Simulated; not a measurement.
# Run report: VN2, single-point calculation

VN2 (I4/mcm, 6 atoms in the cell), computed with DFT, PBE, plane waves, PAW, Ueff = 4 eV on V d, no spin polarisation.

The structure derives from an entry of the Crystallography Open Database.

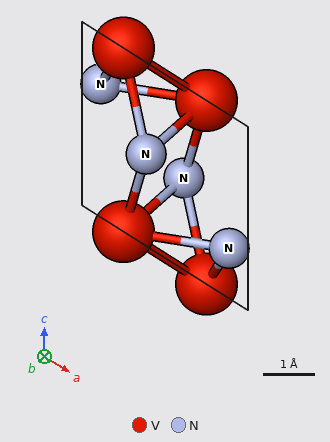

Fig. 1: The input geometry (ball-and-stick view of the cell of the calculation, along the b axis). An atom can appear more than once, as a periodic image.

The input
```yaml
crystal:
  lattice:
    - [-2.152440130612, 2.152440130612, 2.487438741853]
    - [2.152440130612, -2.152440130612, 2.487438741853]
    - [2.152440130612, 2.152440130612, -2.487438741853]
  atoms:
    - { symbol: V, position: [0.25, 0.25, 3.360695000312e-20] }
    - { symbol: V, position: [0.75, 0.75, 3.360695000312e-20] }
    - { symbol: "N", position: [0.1135043623932, 0.6135043623932, 0.7270087247864] }
    - { symbol: "N", position: [0.6135043623932, 0.8864956376068, 0.5] }
    - { symbol: "N", position: [0.8864956376068, 0.3864956376068, 0.2729912752136] }
    - { symbol: "N", position: [0.3864956376068, 0.1135043623932, 0.5] }
basis:
  ecutwfc: "300 eV"
  ecutrho_ratio: 4
kpoints:
  mp_grid: { grid: [8, 8, 8] }
hamiltonian:
  xc: pbe
  hubbard: { sites: [{ species: V, l: d, u_eff: 4.0 }], double_counting: fll }
scf:
  occupations: { method: gaussian, width: 0.05 }
output:
  forces: true
  stress: true
  write_density: true
  write_potential: true
  elf: true
  volumetric_format: npy
```

Run as:
```bash
dft run input.yaml --threads 4 --pin off --max-ram 8192MiB --backend cpu --events-out ev --progress --plain --runs-dir out
```

What the program printed
```
Warning: basis.ecutwfc = 300 eV is below the records' recommended 420 eV, and the density's cutoff is lower with it unless basis.ecutrho_ratio is high enough to keep the records' density cutoff: compare with a run at a higher cutoff
Warning: basis.ecutrho_ratio = 4 (ecutrho = 1200 eV) is below the records' recommended 1680 eV
V: projections on atomic orbitals take those of the free atom [Ne] 3s2 3p6 3d3 4s2, of charge +0.00 (hamiltonian.pseudopotentials.projection_atoms); the dataset's partial waves leave at most 5.8e-7 of an orbital's norm unspanned inside its sphere
N: projections on atomic orbitals take those of the free atom [He] 2s2 2p3, of charge +0.00 (hamiltonian.pseudopotentials.projection_atoms); the dataset's partial waves leave at most 9.3e-9 of an orbital's norm unspanned inside its sphere
Engine: dft, aarch64-unknown-linux-gnu
Pseudopotentials: kind: paw
Pseudopotential: V, paw, valence charge 13, recommended cutoff 420 eV (normal), V.paw
Pseudopotential: N, paw, valence charge 5, recommended cutoff 420 eV (normal), N.paw
Functional definition: PBE
  parameter kappa = 0.804
  parameter beta = 0.06672455060314922
  exchange = pbe_x(kappa = kappa, mu = beta*pi^2/3)
  correlation = pbe_c(beta = beta)
Crystal: 6 atoms, lattice volume = 46.097 Å³
Basis set: ecut = 300 eV, 547 PW (Γ), exchange–correlation on 48×48×48 points (8 copies of the dense FFT grid, shifted against one another)
Bands: 29, of which v1, the nominal top of the filled ones, is band 23 counted from 1 (22 counted from 0)
Symmetry: 16 space group operations
Space group: I4/mcm (ITA 140), of the structure as read, at distance tolerance 3.6e-5 Å
k-points: 59 of 512
Non-local potential: V, projectors of the file, l = 0: 3, l = 1: 2, l = 2: 3, l = 3: 1
Non-local potential: N, projectors of the file, l = 0: 2, l = 1: 2, l = 2: 1
PAW form: soft (Blöchl's): semilocal exchange-correlation on the pseudo side does not see the compensation charge
PAW one-centre angular grid: V, 590 points (default); XC on 64 Gauss nodes
PAW one-centre angular grid: N, 110 points (default); XC on 64 Gauss nodes
Initial density: superposition of atomic densities (chi_scale 0.1, normalization cell, long waves kept (reshape's long-wave potential 0.00 eV rms))
Initial wavefunctions: pseudopotential atomic-orbital guess
Functional: x = pbe(κ = 0.804, μ = 0.2195149727645171), c = pbe(β = 0.06672455060314922)
SCF iter   1: F=—  HF=-7352.774769 eV  |F-HF|=—  |Δ(HF+E_count)|=         —  Δρ=9.30e-2  dr2=3.05e0  ethr=3.10e-3  ⟨swp⟩=6.1  Hψ=6210  notcnv=0
preconditioner: auto → none  [insulator: Δε(μ)=0.058 eV  Ē_g=9.177 eV  σ=0.050 eV  W_gap=0.54  n_scr=14 (ndim 8)  ℏωp=30.0 eV  f_vac=0.000  D(μ)=1.50/eV (n_scr^D=12)  ε∞_Penn≈11.7]
SCF iter   2: F=—  HF=-7352.485302 eV  |F-HF|=—  |Δ(HF+E_count)|=   2.89e-1  Δρ=7.05e-2  dr2=1.91e0  ethr=3.10e-3  ⟨swp⟩=2.0  Hψ=3287  notcnv=0  defer=72
SCF iter   3: F=—  HF=-7353.349621 eV  |F-HF|=—  |Δ(HF+E_count)|=   8.64e-1  Δρ=1.23e-1  dr2=8.40e0  ethr=3.10e-3  ⟨swp⟩=3.6  Hψ=3770  notcnv=0  defer=74  recentre
SCF iter   4: F=—  HF=-7352.402308 eV  |F-HF|=—  |Δ(HF+E_count)|=   9.47e-1  Δρ=1.43e-2  dr2=6.28e-2  ethr=3.10e-3  ⟨swp⟩=2.5  Hψ=3255  notcnv=0  defer=71
SCF iter   5: F=—  HF=-7352.430518 eV  |F-HF|=—  |Δ(HF+E_count)|=   2.82e-2  Δρ=6.33e-3  dr2=1.74e-2  ethr=1.37e-4  ⟨swp⟩=2.4  Hψ=2936  notcnv=0  defer=72
SCF iter   6: F=—  HF=-7352.429781 eV  |F-HF|=—  |Δ(HF+E_count)|=   7.37e-4  Δρ=1.68e-3  dr2=8.59e-4  ethr=3.77e-5  ⟨swp⟩=2.0  Hψ=2342  notcnv=0  defer=73
SCF iter   7: F=—  HF=-7352.430178 eV  |F-HF|=—  |Δ(HF+E_count)|=   3.97e-4  Δρ=4.00e-4  dr2=7.20e-5  ethr=1.87e-6  ⟨swp⟩=2.4  Hψ=2599  notcnv=0  defer=73
SCF iter   8: F=—  HF=-7352.430183 eV  |F-HF|=—  |Δ(HF+E_count)|=   5.68e-6  Δρ=7.02e-5  dr2=1.39e-6  ethr=1.57e-7  ⟨swp⟩=2.0  Hψ=2032  notcnv=0  defer=73
SCF iter   9: F=-7352.430184 eV  HF=-7352.430184 eV  |F-HF|=9.30e-9  |Δ(HF+E_count)|=   9.56e-7  Δρ=8.80e-6  dr2=2.13e-8  ethr=2.17e-10  ⟨swp⟩=11.1  Hψ=11394  notcnv=0
SCF 1 converged in 9 iterations: F = -7352.430184 eV  dr2 = 2.13e-8
  greatest PAW one-centre occupation: 1.002 electrons in one spin orbital (limit 2), on the V atom at site 1 (counted from 0), in its partial waves of l = 1
```

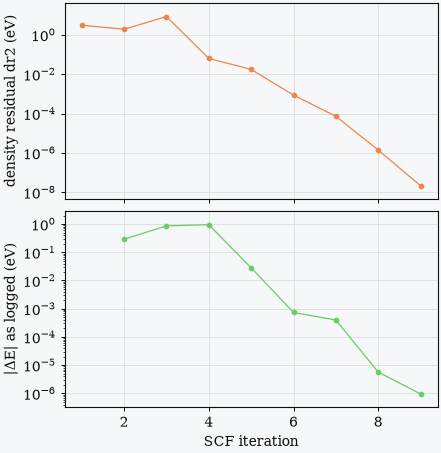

Fig. 2: Convergence of the self-consistent field: density residual dr2 and size of the energy change against the SCF iteration. The residual comes down, with one marked jump up, by a factor of about 4, at step 3.

```
SCF converged after 9 iterations
Free energy (F): -7352.430184 eV
Harris-Foulkes:  -7352.430184 eV  (|F-HF|=9.30e-9)
Internal energy: -7352.428768 eV  (E = F + TS)
E sigma→0 (E₀):  -7352.429476 eV
Entropy (-TS):   -0.001416 eV (-0.236 meV/atom)
Fermi energy:    17.246576 eV
--- Per-component energies (eV) ---
  E_band       = -187.455927
  E_kinetic    = 1208.412668
  E_local      = -2199.789552  (includes V_loc(G=0)·N_el)
  E_nonlocal   = 81.091986
  E_hartree    = 915.569200
  E_xc         = -505.561535
  E_vxc        = -642.284753  (∫ρ·V_xc dr)
  E_hubbard    = 8.525030  (on-site DFT+U / exact-exchange correction)
  E_vhub       = 2.819972  (the Hubbard potential's part of the band-sum identity)
  E_paw        = -2730.601749  (= ΣΔE_a)
  E_vpaw       = -468.848911  (= ΣTr[D̂ρ^β])
  E_aug_tail   = 0.005258  (compensation charges beyond the density's cutoff)
  E_ewald      = -4130.080073
  E_smearing   = -0.001416  (= −TS)
  E_closure    = 0.000000  (closes the sum)
  Σ components = -7352.430184   (vs F -7352.430184, Δ=0.00e0)
--- Forces (eV/Å), atoms counted from 1 ---
  atom   1  V      0.00000000     0.00000000     0.00000000
  atom   2  V     -0.00000000     0.00000000     0.00000000
  atom   3  N      0.12185034     0.12185034     0.00000000
  atom   4  N     -0.12185034     0.12185034    -0.00000000
  atom   5  N     -0.12185034    -0.12185034     0.00000000
  atom   6  N      0.12185034    -0.12185034    -0.00000000
  max |Σ_I F_I| component: 2.78e-17 eV/Å
--- Stress (GPa, compression-positive) ---
        7.933713      -0.000000       0.000000
       -0.000000       7.933713       0.000000
        0.000000      -0.000000      -1.762258
  P = ⅓ Tr σ = 4.7017 GPa (47.017 kbar)
--- Band table (eV; the first three rows and the last of 59) ---
  k-point 0: bands = ["-48.8128", "-48.6551", "-22.7046", "-22.6844", "-22.6844", "-22.6684", "-22.6684", "-21.8584", "-4.5077", "-1.5615", "4.5467", "4.5467", "8.7886", "9.1290", "9.2867", "10.8005", "10.8005", "13.6486", "13.8455", "14.2620", "14.8711", "14.9183", "14.9183", "18.6480", "18.6562", "18.7714", "18.7714", "19.0452", "19.5432"]
  k-point 1: bands = ["-48.8108", "-48.6570", "-22.7071", "-22.6980", "-22.6907", "-22.6691", "-22.6643", "-21.8522", "-4.3651", "-1.7094", "4.6252", "4.7104", "8.1186", "8.8372", "9.3573", "10.7219", "12.0419", "13.4967", "13.8713", "14.0230", "14.4772", "14.9600", "15.0106", "18.4862", "18.6347", "18.6673", "18.7431", "19.2737", "19.8211"]
  k-point 2: bands = ["-48.8057", "-48.6613", "-22.7661", "-22.7173", "-22.6948", "-22.6690", "-22.6141", "-21.8493", "-3.9889", "-2.0142", "4.4503", "4.8183", "7.7872", "8.9434", "9.7453", "10.5642", "13.0669", "13.2242", "13.5412", "13.5636", "14.0721", "14.9192", "15.4018", "18.0543", "18.4993", "18.6165", "18.8733", "19.8062", "19.8376"]
  k-point 58: bands = ["-48.7859", "-48.6826", "-22.8149", "-22.8149", "-22.7754", "-22.5630", "-22.5630", "-21.8241", "-2.8870", "-2.7237", "4.5103", "4.5103", "7.0049", "10.2280", "10.2280", "10.7574", "10.8085", "11.2458", "13.0120", "15.6744", "15.6744", "16.7340", "17.3505", "17.3634", "17.5865", "17.6657", "18.9714", "19.6131", "19.6131"]
Occupation matrices written to [file]
```

File rho_z.tsv
```
# z_ang	rho[e/angstrom^3]
# format = dft-planar-average/11
# lattice	-2.152440131	2.152440131	2.487438742
# lattice	2.152440131	-2.152440131	2.487438742
# lattice	2.152440131	2.152440131	-2.487438742
# sites	6
# site	23	0.000000000	0.000000000	1.243719371
# site	23	0.000000000	0.000000000	3.731158113
# site	7	2.641062820	0.488622689	0.000000000
# site	7	1.663817441	0.488622689	2.487438742
# site	7	-0.488622689	1.663817441	2.487438742
# site	7	0.488622689	1.663817441	0.000000000
0.000000	1.839906e0
0.163795	1.743400e0
0.327590	1.495035e0
0.491384	1.192327e0
0.655179	9.331469e-1
0.818974	7.693443e-1
0.982769	6.972364e-1
1.146563	6.870306e-1
1.310358	7.151983e-1
1.474153	7.637175e-1
1.637948	8.082877e-1
1.801743	8.315296e-1
1.965537	8.369833e-1
2.129332	8.315296e-1
2.293127	8.082877e-1
2.456922	7.637175e-1
2.620716	7.151983e-1
2.784511	6.870306e-1
2.948306	6.972364e-1
3.112101	7.693443e-1
3.275896	9.331469e-1
3.439690	1.192327e0
3.603485	1.495035e0
3.767280	1.743400e0
```

File v_z.tsv
```
# z_ang	v_es[eV]	v_tot[eV]
# format = dft-planar-average/11
# xc	pbe
# density_cutoff_ev	1200
# datasets	V=:simpson_from_first_knot:soft	N=:simpson_from_first_knot:soft
# lattice	-2.152440131	2.152440131	2.487438742
# lattice	2.152440131	-2.152440131	2.487438742
# lattice	2.152440131	2.152440131	-2.487438742
# sites	6
# site	23	0.000000000	0.000000000	1.243719371
# site	23	0.000000000	0.000000000	3.731158113
# site	7	2.641062820	0.488622689	0.000000000
# site	7	1.663817441	0.488622689	2.487438742
# site	7	-0.488622689	1.663817441	2.487438742
# site	7	0.488622689	1.663817441	0.000000000
0.000000	4.554136e0	-9.687381e0
0.163795	4.530000e0	-9.657181e0
0.327590	4.430424e0	-9.624755e0
0.491384	4.441627e0	-9.366994e0
0.655179	4.875823e0	-8.537430e0
0.818974	5.905435e0	-7.135724e0
0.982769	7.346758e0	-5.497086e0
1.146563	8.389094e0	-4.427823e0
1.310358	8.464092e0	-4.463969e0
1.474153	7.933687e0	-5.119036e0
1.637948	7.368973e0	-5.690837e0
1.801743	7.064393e0	-5.947452e0
1.965537	7.014965e0	-5.980120e0
2.129332	7.064393e0	-5.947452e0
2.293127	7.368973e0	-5.690837e0
2.456922	7.933687e0	-5.119036e0
2.620716	8.464092e0	-4.463969e0
2.784511	8.389094e0	-4.427823e0
2.948306	7.346758e0	-5.497086e0
3.112101	5.905435e0	-7.135724e0
3.275896	4.875823e0	-8.537430e0
3.439690	4.441627e0	-9.366994e0
3.603485	4.430424e0	-9.624755e0
3.767280	4.530000e0	-9.657181e0
```

Summary

| quantity | value |
| --- | --- |
| outcome | converged |
| space group (tolerance 0.01 Å) | I4/mcm (140) |
| electrons treated | 46 |
| free energy | −7352.4302 eV |
| Fermi energy | 17.247 eV |
| pressure | 4.70 GPa |
| largest force (length of the vector) | 0.172 eV/Å |
| hardware | 4 threads of Arm Neoverse V1, 24 GiB of memory available, shared host |
| wall time | 2 s (CPU time 7.1 s) |
| peak memory | 0.38 GiB |

Settings chosen away from the usual ones: basis.ecutwfc = "300 eV", hamiltonian.hubbard = {"sites": [{"species": "V", "l": "d", "u_eff": 4.0}], "double_counting": "fll"}. These settings are looser than, or depart from, a standard set-up, so the numbers are not reference values for this system. Warnings of the run: the cutoff is below the recommended one. The run has no spin polarisation, so a magnetic state may lie lower.
